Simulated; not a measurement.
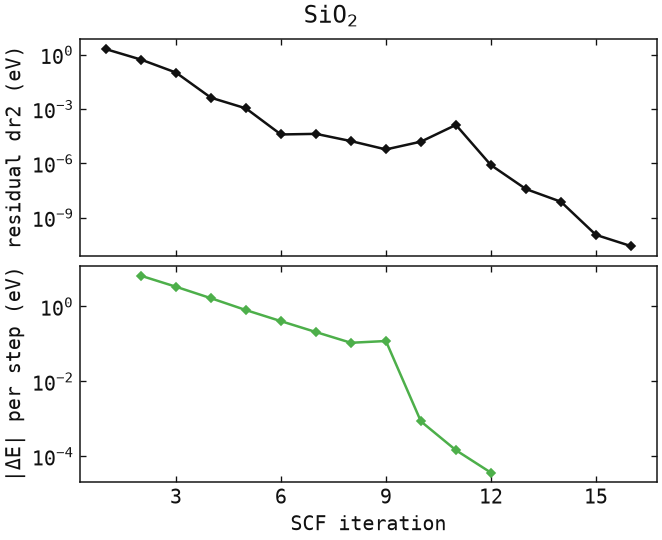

The plot shows the SCF iterations of a calculation: density residual dr2, step-to-step change of the Harris–Foulkes energy. Energy differences below 3 × 10⁻⁶ eV aren't drawn. dr2 is the charge part; the magnetisation has a residual of its own.

SiO₂ (6 atoms in the cell), run with an electronic-structure code.

```
crystal:
  lattice:
    - [-2.5133692874, 2.5133692874, 3.6893906329]
    - [2.5133692874, -2.5133692874, 3.6893906329]
    - [2.5133692874, 2.5133692874, -3.6893906329]
  atoms:
    - { symbol: Si, position: [0.0, 0.0, 0.0], spin: 1.0 }
    - { symbol: Si, position: [0.75, 0.25, 0.5], spin: 2.0 }
    - { symbol: O, position: [0.9670112619, 0.625, 0.8420112619], spin: 3.0 }
    - { symbol: O, position: [0.375, 0.2170112619, 0.3420112619], spin: 3.0 }
    - { symbol: O, position: [0.7829887381, 0.125, 0.1579887381], spin: 2.0 }
    - { symbol: O, position: [0.875, 0.0329887381, 0.6579887381], spin: 3.0 }
basis:
  ecutwfc: 420
kpoints:
  mp_grid: { grid: [6, 6, 6] }
hamiltonian:
  xc: pbe
scf:
  occupations: { method: tetrahedron }
  initial_density: { chi_scale: 0.3 }
output:
  forces: true
  eigenvalues: true
  stress: true
magnetization:
  spin_polarized: true
```

Run as:
```bash
dft run input.yaml --threads 1 --pin off --max-ram 2560MiB --backend cpu --events-out ev --progress --plain --runs-dir out
```

Q: How did this run end?

A: It converged, after 16 iterations. The residual falls unevenly and jumps up by a factor of two or more twice on the way down. The program keeps the magnetisation out of the quasi-Newton mixer until iteration 7 and then restarts the mixer with it. The program put off closing at iteration 13, as the moment had not settled.

The run behind this (6 atoms in its input) needed 2.5 min of wall time on one thread of Arm Neoverse V1, with a peak memory of 0.64 GiB. The host was shared, so the time is rough. The program was a development build.
